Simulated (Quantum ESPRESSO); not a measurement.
# How the atoms sit in Zr₃Au

Zr₃Au (space group Pm3̄n, No. 223), with a = 5.447 Å. This is the relaxed structure, by PBEsol in Quantum ESPRESSO.

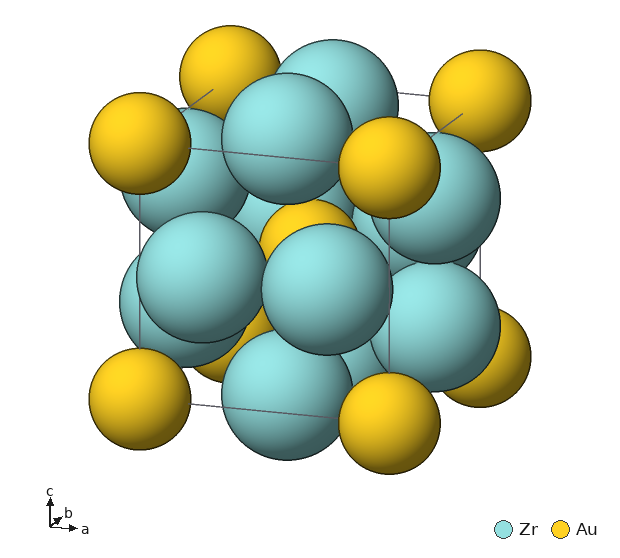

Balls are drawn so that nearest neighbours touch.

Around each Zr lie two Zr, in a straight line, 2.72 Å away. Around each Au lie twelve Zr, at the corners of a distorted icosahedron, 3.05 Å away.

The conventional cell holds 2 formula units in 161.6 Å³, which makes a density of 9.67 g/cm³.

Cost of the run (Quantum ESPRESSO's pw.x, cell relaxation, PBEsol, Zr3Au, 8 atoms, k-mesh 6×6×6, cutoff 1034 eV): 5.7 min of wall time on 4 MPI ranks of Intel Xeon Platinum 8488C (Sapphire Rapids), shared host.

[This study's Quantum ESPRESSO runs used version 7.5.]
